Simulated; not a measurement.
# ThGeO4 (I4_1/amd): Sb_O, q = 0, part 2 of 2

One charge state (0) of a substitutional impurity in ThGeO4 (I4_1/amd), run in a cell of 48 host atoms with 1 O taken out and 1 Sb put in.

Plane-wave PAW DFT, r2SCAN; relaxation and single points of a defect supercell.

So far: The starting structure; Relaxation, r2SCAN.

### 2. Relaxation, r2SCAN (continued)

Level of this step: plane-wave PAW DFT, r2SCAN; relaxation of all atoms of a defect supercell.

Step by step:

| step | energy less that of the first step (eV) | largest force component (eV/Å) |
| --- | --- | --- |
| 1 | 0.0000 | 22.2096 |
| 2 | -7.8311 | 7.8775 |
| 3 | -11.2907 | 2.0599 |
| 4 | -12.3929 | 0.8374 |
| 5 | -12.8492 | 0.5061 |
| 6 | -13.0919 | 0.3548 |
| 7 | -13.2492 | 0.3500 |
| 8 | -13.4024 | 0.3592 |
| 9 | -13.5499 | 0.3452 |
| 10 | -13.6670 | 0.4095 |
| 11 | -13.7837 | 0.2957 |
| 12 | -13.8070 | 0.5949 |
| 13 | -13.7652 | 0.5323 |
| 14 | -13.8490 | 0.0508 |
| 15 | -13.8501 | 0.0349 |
| 16 | -13.8505 | 0.0069 |

Relaxation step 13 was tried and not accepted.

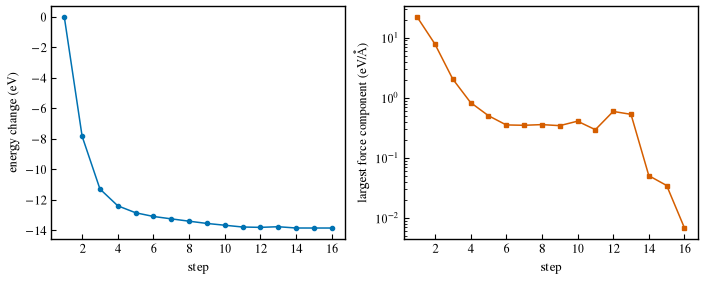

Energy and largest force along the relaxation.

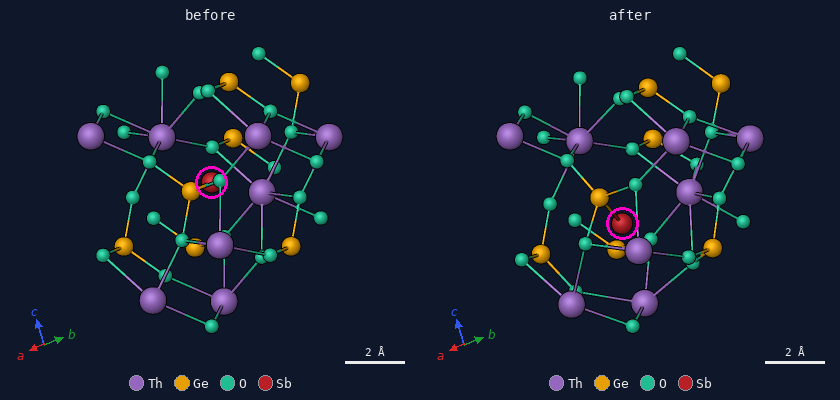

Before and after: the atoms that start within 5 Å of the centre. Sb30, which moves most, is ringed if it is among them.

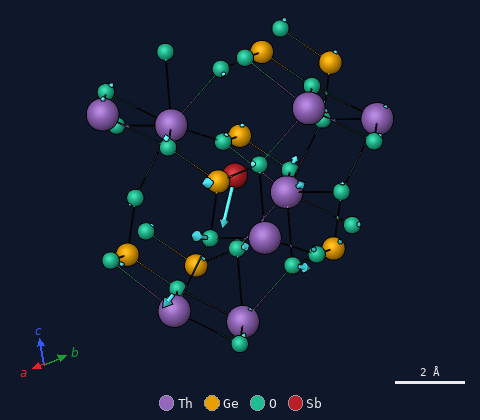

Displacements in the relaxation from the typed sites near the centre, scaled, the mean shift taken out; the longest in the cell stands for 1.32 Å.

The atoms that moved most (Å, from the sites as typed, ahead of the random displacement, the mean shift of all atoms taken out):

| atom | dx | dy | dz | length |
| --- | --- | --- | --- | --- |
| Sb30 | -1.214 | -0.184 | 0.497 | 1.324 |
| O47 | -0.019 | 0.770 | 0.295 | 0.824 |
| O39 | -0.550 | 0.020 | -0.042 | 0.552 |
| Ge15 | -0.110 | 0.451 | 0.189 | 0.501 |
| O22 | 0.091 | -0.453 | 0.007 | 0.462 |
| Th5 | 0.203 | -0.265 | -0.103 | 0.349 |
| O33 | 0.106 | -0.273 | -0.089 | 0.306 |
| O40 | 0.297 | 0.036 | -0.020 | 0.300 |

The largest force component ends at 0.0068 eV/Å, within the tolerance of 0.02 eV/Å. The energy fell by 13.85 eV, counted from the randomly displaced start.

Neighbours of Sb30 at the end:

| atom | distance (Å) |
| --- | --- |
| Ge15 | 2.401 |
| O22 | 2.824 |
| O26 | 2.872 |
| O39 | 2.976 |
| Th5 | 2.981 |
| O33 | 3.019 |
| O47 | 3.110 |
| Ge11 | 3.131 |

### 3. Single point

Defect states can disperse in a cell of this size, so the energy is taken again at a 2×2×2 shifted mesh, on the relaxed structure. This run also reports how far each state near the gap is spread, and the spin density at the nuclei.

The sampling is now a 2×2×2 shifted mesh.

Contents of q0_M1.point/input.yaml:

```yaml
crystal:
  checkpoint: "../q0_M1.relax.run"
  host: checkpoint
basis:
  ecutwfc: 500
  xc_grid: 2
hamiltonian:
  xc: r2scan
kpoints:
  mp_grid: { grid: [2, 2, 2], shift: [0.5, 0.5, 0.5] }
magnetization:
  spin_polarized: true
  initial_magnetization: 1
  spin_locking: { lock_magnetization: hard }
scf:
  occupations: { method: fermi_dirac, width: 0.01 }
  max_iter: 60
output:
  forces: true
  eigenvalues: true
  charged_corrections:
    epsilon: [3.93, 3.93, 4.27]
    static_epsilon: [14.55, 14.55, 13.71]
    defect_position: [0.320642, 0.5024, 0.4976]
  eigenstates: { localisation: true }
  populations: true
  efg: {}
  band_densities: [{ bands: [v1, v1] }, { bands: [c1, c1] }]
  write_density: true
  write_potential: true
  volumetric_format: npy
checkpoint:
  read: "../q0_M1.relax.run"
  write: "../q0_M1.point.run"
  compress: false
  write_wavefunctions: false
  write_every: 100000
```

On the command line:

```bash
$ dft run input.yaml --threads 4 --pin off --max-ram 7536MiB --backend cpu --events-out ev --progress --plain --runs-dir out
```

Numbers of over 12 decimals in the logs are rounded to 6 here.

Output:

```text
[...]
crystal.checkpoint: the structure is that of <dir>, a `relax` run, at its step 16: its result, under r2scan at a charge of 0 e; 48 atoms read, 0 with a starting moment; crystal.structure_sha256 for this input is
Th: projections on atomic orbitals take those of the free atom [Xe 4f14 5d10] 5f0 6s2 6p6 6d2 7s2, of charge +0.00 (hamiltonian.pseudopotentials.projection_atoms); [...]
Sb, Th: output.efg is read without spin–orbit coupling, which moves field gradients at and beside such atoms by some per cent and up to a factor of two; PAW files take it under magnetization.noncollinear and magnetization.spin_orbit
[...]
Crystal: 48 atoms, lattice volume = 690.808 Å³
Basis set: ecut = 500 eV, 17567 PW (Γ), exchange–correlation on 144×144×150 points (8 copies of the dense FFT grid, shifted against one another)
Bands: 253, of which v1, the nominal top of the filled ones, is band 205 counted from 1 (204 counted from 0)
Symmetry: 1 space group operations
[...]
k-points: 4 of 8 (time reversal used)
[...]
Stability of the state it starts from, as read at its close in the collinear treatment: not read, because the mixer in use, unlike msr1, does not test its closes by its own steps (another_mixer); its run was given moments
Starting moments: Σ|m| = 1 μB on 48 of 48 sites; this step starts from the density that it was given
[...]
SCF iter   9: F=-164559.999163 eV  HF=-164559.999163 eV  |F-HF|=2.62e-10  |Δ(HF+E_count)|=   2.03e-8  Δρ=7.44e-7 (↑7.44e-7 ↓7.19e-7)  dr2=1.19e-8  dr2_τ=1.38e-10  dr2_m=2.74e-10  M=1.000 μB ∫|m|=1.172 μB  ethr=1.62e-11  ⟨swp⟩=8.0  Hψ=11910  notcnv=0
SCF 1 converged in 9 iterations: F = -164559.999163 eV  dr2 = 1.19e-8
[...]
this state was not tested for a lower state beside it, because the mixer in use, unlike msr1, does not test its closes by its own steps (another_mixer; see scf.mixing.algorithm and scf.lower_state_search)
SCF converged after 9 iterations
Magnetization: 1.0000 μB (205.0000 up, 204.0000 down)
Absolute magnetization: 1.1816 μB (∫|ρ↑−ρ↓|, with the PAW one-centre terms)
[...]
Per-site moments (μB) at R_I (Å): [(0.000346216, 0.968934), (0.011852, 0.952633), (-0.00219649, 0.967589), [... 45 left out ...]
Free energy (F): -164559.999163 eV
[...]
Internal energy: -164559.999163 eV  (E = F + TS)
E sigma→0 (E₀):  -164559.999163 eV
Fermi energy:    10.551426 (↑ 11.375605, ↓ 10.460867) eV
[...]
--- Forces (eV/Å), atoms counted from 1 ---
  atom   1  Th     0.01581772     0.01429804    -0.00885591
  atom   2  Th     0.00096846     0.07561010    -0.08214491
  [... 2 atoms left out ...]
  atom   5  Th     0.03969926    -0.01374342    -0.00308312
  [... 9 atoms left out ...]
  atom  15  Ge     0.01656072     0.03985868     0.01369556
  [... 3 atoms left out ...]
  atom  19  O     -0.00506817    -0.01613860    -0.06205935
  [... 1 atom left out ...]
  atom  21  O     -0.01211222    -0.01420172     0.00306924
  [... 3 atoms left out ...]
  atom  25  O     -0.00557724    -0.01272616    -0.03759304
  atom  26  O      0.04505963    -0.02592911    -0.02406982
  [... 3 atoms left out ...]
  atom  30  Sb    -0.04410885    -0.00334735     0.01720836
  [... 3 atoms left out ...]
  atom  34  O     -0.01467933    -0.01057766     0.03629610
  [... 6 atoms left out ...]
  atom  41  O     -0.01086227     0.01677647     0.06627118
  [... 7 atoms left out ...]
  max |Σ_I F_I| component: 9.21e-4 eV/Å
--- PAW observables at the nuclei: V_zz in 10²¹ V/m², potentials from the cell's mean, atoms counted from 1 ---
  [... 2 lines on atoms farther from the defect left out ...]
  atom   2  Th V_zz =   +24.600241   η = 0.3483   by run symmetry: allowed
            electrostatic potential = -20414.068037 V   contact ρ = 31061919.889056 e/Å³   contact ρ_s (e/Å³): all electrons +1.197009, valence +1.226073
  [... 4 lines on atoms farther from the defect left out ...]
  atom   5  Th V_zz =   -18.003198   η = 0.8329   by run symmetry: allowed
[...]
atom  15  Ge V_zz =    +6.520699   η = 0.3207   by run symmetry: allowed
[...]
atom  19  O  V_zz =    +7.976488   η = 0.1790   by run symmetry: allowed
[...]
atom  21  O  V_zz =    +8.336386   η = 0.2326   by run symmetry: allowed
[...]
atom  25  O  V_zz =    +8.568762   η = 0.0516   by run symmetry: allowed
[...]
atom  26  O  V_zz =    +8.356649   η = 0.2851   by run symmetry: allowed
[...]
atom  30  Sb V_zz =   +42.652166   η = 0.9462   by run symmetry: allowed
[...]
atom  34  O  V_zz =    +8.282594   η = 0.2063   by run symmetry: allowed
[...]
atom  41  O  V_zz =    +8.814103   η = 0.2035   by run symmetry: allowed
[...]
--- Band table (eV; the first three rows and the last of 8) ---
[...]
[... further k-points left out ...]
--- Löwdin populations: 48 sites ---
  site symbol       q [e]    m [muB]
     0     Th     10.6375     0.0012
     1     Th     10.7207     0.0378
  [... 2 atoms left out ...]
     4     Th     10.8559     0.0236
  [... 9 atoms left out ...]
    14     Ge     12.8193     0.0035
  [... 3 atoms left out ...]
    18      O      6.6471     0.0083
  [... 1 atom left out ...]
    20      O      6.6769     0.0001
  [... 3 atoms left out ...]
    24      O      6.6794     0.0118
    25      O      6.6921     0.0827
  [... 3 atoms left out ...]
    29     Sb     14.9198     0.6763
  [... 3 atoms left out ...]
    33      O      6.6571     0.0148
  [... 6 atoms left out ...]
    40      O      6.6908     0.0030
  [... 7 atoms left out ...]
  spilling = 0.004048 (of n_electrons = 409.000000)
--- Band densities, each state counted as filled ---
  window                                       electrons  max residual (eV)  cut levels
  bands: [v1, v1]                    1.000000 + 1.000000             3.7e-4           0
  bands: [c1, c1]                    1.000000 + 1.000000             3.6e-4           0
```

The job ended after 3.7 min (4 threads of Arm Neoverse V1, shared host; peak memory 4.9 GiB).

Reading the cycles: dr2 is the Hartree energy of the density residual (eV), the measure of convergence; HF is the Harris–Foulkes estimate of the energy, which meets the free energy F at convergence.

Under r2SCAN at a 2×2×2 shifted mesh the largest force component on this structure is 0.08 eV/Å.

From eigenstates.tsv, first k-point; energies on the run's zero. The participation number counts the atoms that a state is spread over, of 48; bands count from 0.

| spin | band | energy (eV) | occupation | participation | largest share on | share |
| --- | --- | --- | --- | --- | --- | --- |
| down | 198 | 7.550 | 1.00 | 22.7 | O47 | 0.10 |
| down | 199 | 7.572 | 1.00 | 25.2 | O47 | 0.10 |
| down | 200 | 7.651 | 1.00 | 23.7 | O39 | 0.08 |
| down | 201 | 7.710 | 1.00 | 20.1 | O39 | 0.12 |
| down | 202 | 9.071 | 1.00 | 7.9 | Sb30 | 0.27 |
| down | 203 | 9.802 | 1.00 | 3.9 | Sb30 | 0.48 |
| down | 204 | 11.158 | 0.00 | 4.1 | Sb30 | 0.47 |
| down | 205 | 12.780 | 0.00 | 37.0 | Th2 | 0.06 |
| down | 206 | 13.122 | 0.00 | 14.8 | Th8 | 0.13 |
| down | 207 | 13.345 | 0.00 | 17.9 | Th4 | 0.11 |
| down | 208 | 13.429 | 0.00 | 15.0 | Th2 | 0.18 |
| up | 199 | 7.550 | 1.00 | 25.6 | O23 | 0.07 |
| up | 200 | 7.636 | 1.00 | 23.0 | O46 | 0.08 |
| up | 201 | 7.698 | 1.00 | 19.5 | O39 | 0.13 |
| up | 202 | 8.943 | 1.00 | 7.9 | Sb30 | 0.27 |
| up | 203 | 9.624 | 1.00 | 3.9 | Sb30 | 0.48 |
| up | 204 | 9.973 | 1.00 | 3.9 | Sb30 | 0.48 |
| up | 205 | 12.766 | 0.00 | 37.1 | Th2 | 0.06 |
| up | 206 | 13.104 | 0.00 | 14.8 | Th8 | 0.12 |
| up | 207 | 13.328 | 0.00 | 17.6 | Th5 | 0.11 |
| up | 208 | 13.378 | 0.00 | 15.5 | Th2 | 0.18 |
| up | 209 | 13.432 | 0.00 | 12.0 | Th2 | 0.20 |

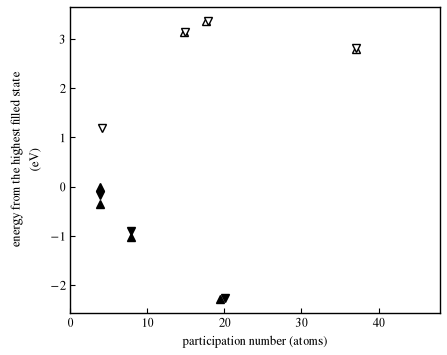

States next to the filling edge at the first k-point: energy against spread. Filled marks are occupied, open marks empty; triangles up and down are the spins.

Under r2SCAN at the first k-point of a 2×2×2 shifted mesh, the highest filled state is spin up, spread over 4 of 48 atoms, and the lowest empty one, 1.18 eV above it, is spin down, spread over 4 of 48 atoms.

Valence electrons by atom (Löwdin), nearest atoms first, with the excess over far atoms of the same element, which can also hold differences between inequivalent host sites (the log counts sites from 0):

| atom | distance from the centre (Å) | electrons | excess |
| --- | --- | --- | --- |
| Sb30 | 1.32 | 14.920 | - |
| Ge15 | 2.23 | 12.819 | 0.395 |
| Th2 | 2.54 | 10.721 | 0.061 |
| Th5 | 2.65 | 10.856 | 0.196 |
| O41 | 2.76 | 6.691 | 0.017 |
| O19 | 2.79 | 6.647 | -0.026 |
| O21 | 3.06 | 6.677 | 0.004 |
| O34 | 3.08 | 6.657 | -0.016 |

The largest moments in the atoms' spheres: Sb30 0.19, O26 0.08, O22 0.07, O39 0.02, O34 0.01, Th2 0.01 μB.

Contact couplings A = (2/3) μ0 ge μB gN μN ρs / (2S h), for each element's most abundant magnetic isotope:

| atom | isotope | distance from the centre (Å) | contact spin density (e/Å³) | A (MHz) |
| --- | --- | --- | --- | --- |
| O26 | 17O | 3.19 | 0.593 | -53.3 |
| Sb30 | 121Sb | 1.32 | 0.283 | 45.2 |
| Th2 | 229Th | 2.54 | 1.20 | 25.6 |
| O22 | 17O | 3.44 | 0.270 | -24.3 |
| Ge15 | 73Ge | 2.23 | -0.710 | 16.5 |
| Th6 | 229Th | 4.74 | 0.643 | 13.7 |
| Th5 | 229Th | 2.65 | 0.399 | 8.5 |
| O34 | 17O | 3.08 | 0.0901 | -8.1 |
| O43 | 17O | 3.96 | 0.0817 | -7.3 |
| O25 | 17O | 3.13 | 0.0652 | -5.9 |

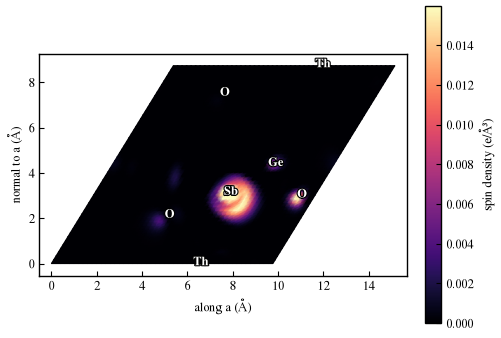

Spin density in the ac plane at fractional y = 0.502, through the centre, with atoms of Th and Ge and O and Sb within 0.45 Å of it.

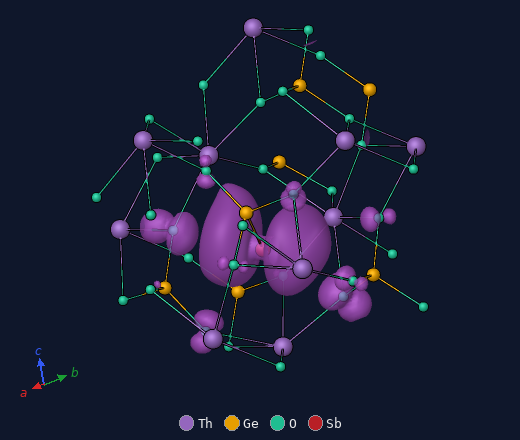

Surface of spin density = 0.014 e/Å³, which holds about 70 % of the integral of its size. Atoms within 5.5 Å of the centre are drawn.

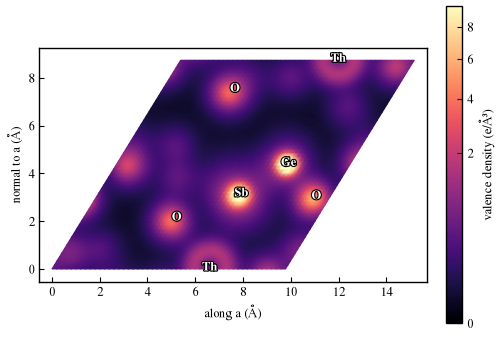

Valence density in the ac plane at fractional y = 0.502, through the centre, with atoms of Th and Ge and O and Sb within 0.45 Å of it. It is the smooth field of the valence electrons, not physical close to the nuclei. The colour scale is stretched toward low values.

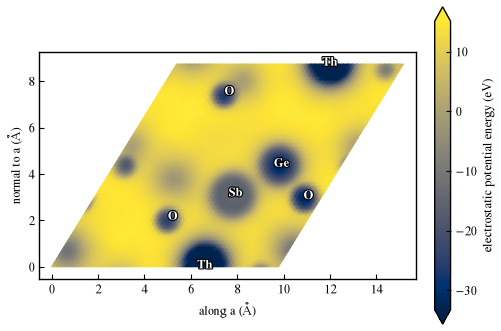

Electrostatic potential energy in the ac plane at fractional y = 0.502, through the centre, with atoms of Th and Ge and O and Sb within 0.45 Å of it. With pseudopotentials it is smooth inside the atoms' cores, unlike the true potential.

### 4. What came out

```json
{
  "charge": "0",
  "total moment": "1.00 μB, locked in the input",
  "energy gained in the first finished relaxation of this state as set up": "13.85 eV, from the randomly displaced start",
  "largest displacement from the ideal sites": "1.32 Å",
  "neighbours of Sb30": "Ge 2.40, O 2.82, O 2.87, O 2.98, Th 2.98, O 3.02 Å",
  "move of Sb30 off its site": "1.32 Å",
  "highest filled state at the first k-point": "spin up, spread over 4 of 48 atoms",
  "lowest empty state at the first k-point": "1.18 eV above it, spin down, spread over 4 of 48 atoms",
  "largest contact hyperfine coupling": "-53 MHz (17O, O26)"
}
```

At charge 0 the cell relaxes by 13.85 eV from its start (a figure that depends in part on that start) in its first finished relaxation; after the last one (r2SCAN) atoms stand up to 1.32 Å from the ideal sites; at the first k-point the highest filled state is spread over 4 of 48 atoms and the lowest empty one lies 1.18 eV above it. The energy fell by 13.850 eV from the randomly displaced start; against the sites as typed, Sb30 ends farthest off, by 1.32 Å, once the mean shift is taken out. Sb30 ends 1.32 Å from where it was put, so the defect's name tells the start alone. What this leaves open: r2SCAN makes the gap too small and tends to spread out bound carriers; spin–orbit coupling, which can matter with heavy atoms, is left out.

[Logs are printed without paths, hosts, clocks, repeated set-up lines and the standing remarks that a program may print on its own settings, such as how far it seeks lower states.]

[Hosts, paths, dates, database ids (printed as entryN), source tags and the programs' standing remarks are cut or masked in the printed files.]

[A defect's name tells the site on which it was built; relaxed atoms can leave that site.]

[For some hosts the program warned that the k-mesh of the response run may be too coarse for force constants and the static dielectric constant; such warnings are not shown here.]
